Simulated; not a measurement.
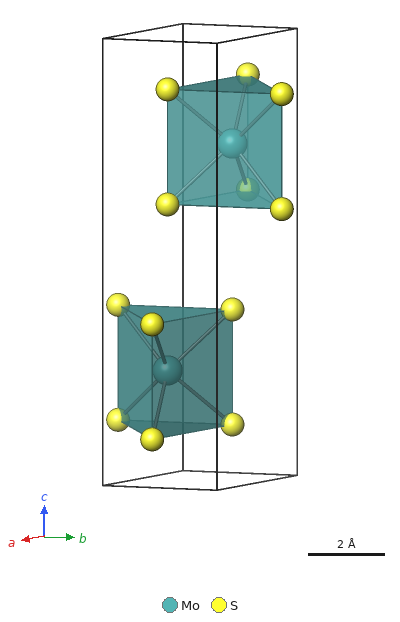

**Figure 1.** The structure as given in the input (polyhedral view of the cell of the calculation, seen at an oblique angle; polyhedra are completed across the faces of the cell).

# Single-point calculation, with input and output: MoS2

MoS2 (6 atoms in the cell), computed with DFT LDA, scalar-relativistic, plane waves, PAW, no spin polarisation.

The structure derives from a Materials Project entry. It belongs to a series of runs on one base structure; here: band edges sought over the zone.

Input file:
```yaml
crystal:
  lattice:
    - [3.1221952283, 2.8e-09, 0.0]
    - [-1.5610976166, 2.7039003819, 0.0]
    - [0.0, 0.0, 12.0794414733]
  atoms:
    - { symbol: Mo, position: [0.6666666667, 0.3333333333, 0.25] }
    - { symbol: Mo, position: [0.3333333333, 0.6666666667, 0.75] }
    - { symbol: S, position: [0.6666666667, 0.3333333333, 0.6213370735] }
    - { symbol: S, position: [0.3333333333, 0.6666666667, 0.3786629265] }
    - { symbol: S, position: [0.6666666667, 0.3333333333, 0.8786629265] }
    - { symbol: S, position: [0.3333333333, 0.6666666667, 0.1213370735] }
basis:
  ecutwfc: 420
  xc_grid: 2
kpoints:
  mp_grid: { grid: [12, 12, 4] }
  band_path: { path: [VBM, CBM], npoints: 2 }
hamiltonian:
  xc: lda
scf:
  occupations: { method: gaussian, width: 0.01 }
output:
  forces: true
  stress: true
  eigenvalues: true
```

Run as:
```bash
dft run input.yaml --threads 4 --pin off --max-ram 8192MiB --backend cpu --events-out ev --progress --plain --runs-dir out
```

Output:
```
Engine: dft, x86_64-unknown-linux-gnu
Pseudopotentials: kind: paw
Pseudopotential: Mo, paw, valence charge 14, recommended cutoff 420 eV (normal), Mo.paw
Pseudopotential: S, paw, valence charge 6, recommended cutoff 420 eV (normal), S.paw
Functional definition: SPW92
  exchange = slater_x
  correlation = pw_c
Crystal: 6 atoms, lattice volume = 101.976 Å³
Basis set: ecut = 420 eV, 1997 PW (Γ), exchange–correlation on 48×48×162 points (8 copies of the dense FFT grid, shifted against one another)
Bands: 32, of which v1, the nominal top of the filled ones, is band 26 counted from 1 (25 counted from 0)
Symmetry: 24 space group operations
Space group: P63/mmc (ITA 194), of the structure as read, at distance tolerance 4.7e-5 Å
k-points: 57 of 576
Non-local potential: Mo, projectors of the file, l = 0: 3, l = 1: 2, l = 2: 2, l = 3: 1
Non-local potential: S, projectors of the file, l = 0: 2, l = 1: 2, l = 2: 2
PAW form: soft (Blöchl's): semilocal exchange-correlation on the pseudo side does not see the compensation charge
PAW frozen core: Mo, regenerated for the run's functional, and the local potential with it (the file was generated under x = pbe(κ = 0.804, μ = 0.2195149727645171), c = pbe(β = 0.06672455060314922))
PAW frozen core: S, regenerated for the run's functional, and the local potential with it (the file was generated under x = pbe(κ = 0.804, μ = 0.2195149727645171), c = pbe(β = 0.06672455060314922))
PAW one-centre angular grid: Mo, 590 points (default); XC on 64 Gauss nodes
PAW one-centre angular grid: S, 110 points (default); XC on 64 Gauss nodes
Initial density: superposition of atomic densities (neutral atoms: chi_scale 0, normalization atom), corrected by the library's trained network
Initial wavefunctions: pseudopotential atomic-orbital guess
Functional: x = slater, c = lda
SCF iter   1: F=—  HF=-13169.777965 eV  |F-HF|=—  |Δ(HF+E_count)|=         —  Δρ=7.73e-3  dr2=2.68e-2  ethr=1.77e-3  ⟨swp⟩=7.2  Hψ=8150  notcnv=0
preconditioner: auto → Resta (q_TF=auto, 2.439 Å⁻¹)  ε∞=8.8  [insulator: Δε(μ)=0.727 eV  Ē_g=7.911 eV  σ=0.010 eV  W_gap=1.00  n_scr=26 (ndim 8)  ℏωp=22.1 eV  f_vac=0.010  D(μ)=0.00/eV (n_scr^D=0)  ε∞_Penn≈8.8]
SCF iter   2: F=—  HF=-13169.779225 eV  |F-HF|=—  |Δ(HF+E_count)|=   1.26e-3  Δρ=4.40e-3  dr2=9.02e-3  ethr=5.16e-5  ⟨swp⟩=2.1  Hψ=3241  notcnv=0  defer=47
SCF iter   3: F=—  HF=-13169.779204 eV  |F-HF|=—  |Δ(HF+E_count)|=   2.09e-5  Δρ=3.54e-4  dr2=2.54e-4  ethr=1.73e-5  ⟨swp⟩=2.1  Hψ=2447  notcnv=0  defer=88
SCF iter   4: F=—  HF=-13169.779171 eV  |F-HF|=—  |Δ(HF+E_count)|=   3.31e-5  Δρ=1.35e-4  dr2=2.74e-5  ethr=4.88e-7  ⟨swp⟩=2.0  Hψ=2511  notcnv=0  defer=88
SCF iter   5: F=—  HF=-13169.779169 eV  |F-HF|=—  |Δ(HF+E_count)|=   1.94e-6  Δρ=3.35e-5  dr2=1.65e-6  ethr=5.27e-8  ⟨swp⟩=2.1  Hψ=2653  notcnv=0  defer=88
SCF iter   6: F=—  HF=-13169.779169 eV  |F-HF|=—  |Δ(HF+E_count)|=   1.21e-7  Δρ=9.56e-6  dr2=1.00e-7  ethr=3.18e-9  ⟨swp⟩=2.2  Hψ=2378  notcnv=0  defer=88
SCF iter   7: F=-13169.779169 eV  HF=-13169.779169 eV  |F-HF|=1.16e-9  |Δ(HF+E_count)|=   1.37e-8  Δρ=1.61e-6  dr2=2.45e-9  ethr=1.92e-10  ⟨swp⟩=7.9  Hψ=7004  notcnv=0
SCF 1 converged in 7 iterations: F = -13169.779169 eV  dr2 = 2.45e-9
  greatest PAW one-centre occupation: 0.999 electrons in one spin orbital (limit 2), on the Mo atom at site 1 (counted from 0), in its partial waves of l = 0
```

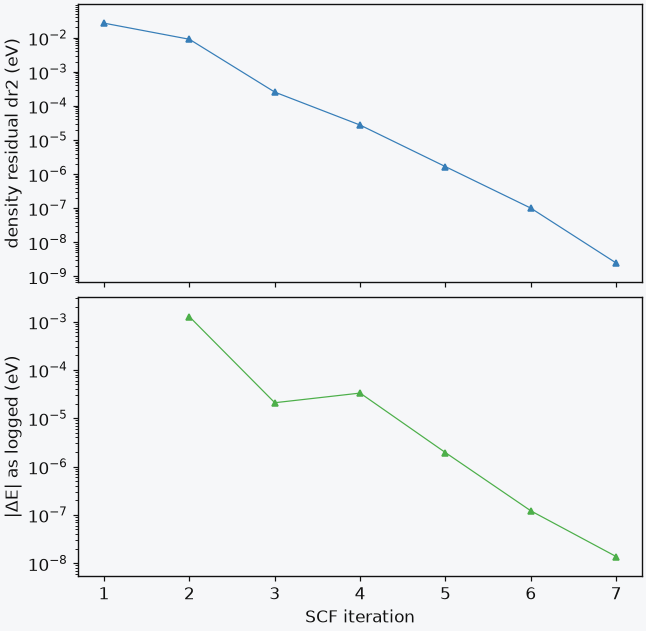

**Figure 2.** Convergence of the self-consistent field: density residual dr2 and size of the energy change against the SCF iteration. The residual falls at every step.

```
NSCF: frozen V_eff on 28 k-points
NSCF: frozen V_eff on 28 k-points
NSCF: frozen V_eff on 25 k-points
NSCF: frozen V_eff on 12 k-points
NSCF: frozen V_eff on 12 k-points
NSCF: frozen V_eff on 9 k-points
NSCF: frozen V_eff on 16 k-points
NSCF: frozen V_eff on 7 k-points
NSCF: frozen V_eff on 5 k-points
NSCF: frozen V_eff on 13 k-points
NSCF: frozen V_eff on 4 k-points
NSCF: frozen V_eff on 3 k-points
SCF converged after 7 iterations
Free energy (F): -13169.779169 eV
Harris-Foulkes:  -13169.779169 eV  (|F-HF|=1.16e-9)
Internal energy: -13169.779169 eV  (E = F + TS)
E sigma→0 (E₀):  -13169.779169 eV
Fermi energy:    11.906679 eV
--- Per-component energies (eV) ---
  E_band       = -284.050288
  E_kinetic    = 1319.582223
  E_local      = -3801.236837  (includes V_loc(G=0)·N_el)
  E_nonlocal   = 412.826985
  E_hartree    = 1457.392136
  E_xc         = -753.984350
  E_vxc        = -813.602103  (∫ρ·V_xc dr)
  E_paw        = -8453.776940  (= ΣΔE_a)
  E_vpaw       = -316.405247  (= ΣTr[D̂ρ^β])
  E_aug_tail   = 0.000047  (compensation charges beyond the density's cutoff)
  E_ewald      = -3352.140857
  E_core_change = 1.558423  (= ΣΔE_core)
  E_smearing   = -0.000000  (= −TS)
  E_closure    = 0.000000  (closes the sum)
  Σ components = -13169.779169   (vs F -13169.779169, Δ=0.00e0)
--- Forces (eV/Å), atoms counted from 1 ---
  atom   1  Mo    -0.00000000    -0.00000000    -0.00000000
  atom   2  Mo     0.00000000     0.00000000     0.00000000
  atom   3  S      0.00000000    -0.00000000    -0.00043393
  atom   4  S     -0.00000000     0.00000000     0.00043393
  atom   5  S      0.00000000     0.00000000     0.00043393
  atom   6  S     -0.00000000    -0.00000000    -0.00043393
  max |Σ_I F_I| component: 3.47e-18 eV/Å
--- Stress (GPa, compression-positive) ---
       -0.000375      -0.000000       0.000000
        0.000000      -0.000375      -0.000000
        0.000000      -0.000000      -0.008263
  P = ⅓ Tr σ = -0.0030 GPa (-0.030 kbar)
--- Band table (eV; the first three rows and the last of 57) ---
  k-point 0: bands = ["-49.8550", "-49.8550", "-24.1113", "-24.1111", "-23.8213", "-23.8213", "-23.8213", "-23.8213", "-3.7006", "-3.3624", "-2.4307", "-1.8669", "4.2875", "5.5001", "7.7166", "8.1172", "8.1172", "8.1320", "8.1320", "9.2743", "9.2743", "9.3305", "9.3305", "10.1394", "10.3958", "11.5420", "13.6759", "13.6759", "13.7070", "13.7070", "13.8612", "13.8612"]
  k-point 1: bands = ["-49.8550", "-49.8550", "-24.1112", "-24.1111", "-23.8213", "-23.8213", "-23.8213", "-23.8213", "-3.6635", "-3.4313", "-2.3310", "-1.9395", "4.4244", "5.2512", "8.0463", "8.1193", "8.1193", "8.1297", "8.1297", "9.2826", "9.2826", "9.3223", "9.3223", "9.5314", "10.8597", "11.4725", "13.6760", "13.6760", "13.6943", "13.6943", "13.9010", "13.9010"]
  k-point 2: bands = ["-49.8550", "-49.8550", "-24.1112", "-24.1112", "-23.8213", "-23.8213", "-23.8213", "-23.8213", "-3.5615", "-3.5615", "-2.1234", "-2.1234", "4.7912", "4.7912", "8.1245", "8.1245", "8.1245", "8.1245", "8.7515", "8.7515", "9.3024", "9.3024", "9.3024", "9.3024", "11.2520", "11.2520", "13.6802", "13.6802", "13.6802", "13.6802", "13.9809", "13.9809"]
  k-point 56: bands = ["-49.7994", "-49.7994", "-24.1694", "-24.1694", "-24.1161", "-24.1161", "-24.0038", "-24.0038", "-1.1388", "-1.1388", "-1.1313", "-1.1313", "5.0681", "5.0681", "5.9139", "5.9139", "6.5126", "6.5126", "6.9151", "6.9151", "8.0069", "8.0069", "8.5472", "8.5472", "10.7306", "10.7306", "12.6191", "12.6191", "13.6999", "13.6999", "14.4884", "14.4884"]
```

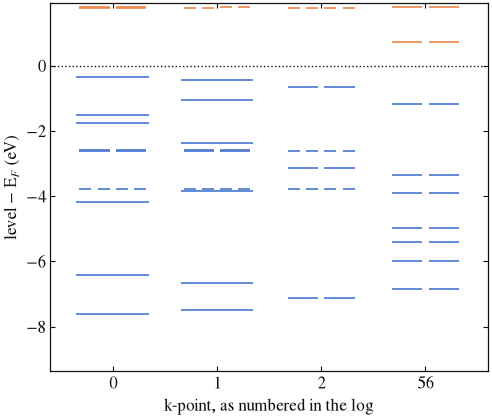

**Figure 3.** Kohn–Sham levels near the Fermi level (dotted) at the few k-points that the log prints; levels within 0.02 eV of each other stand side by side. Among these points the highest filled and lowest empty levels are 1.08 eV apart; the gap on the full mesh, 0.73 eV, has an edge at a point that isn't printed.

Summary:

- outcome: converged
- space group (tolerance 0.01 Å): P6₃/mmc (194)
- electrons treated: 52
- free energy: −13169.7792 eV
- Fermi energy: 11.907 eV
- gap on the k-point mesh: 0.73 eV
- gap on the band path: 0.71 eV
- pressure: 0.00 GPa
- largest force (length of the vector): under 0.001 eV/Å
- hardware: 4 threads of Intel Xeon (Granite Rapids), 32 GiB of memory available, shared host
- wall time: 3.3 s (CPU time 12 s)
- peak memory: 0.52 GiB
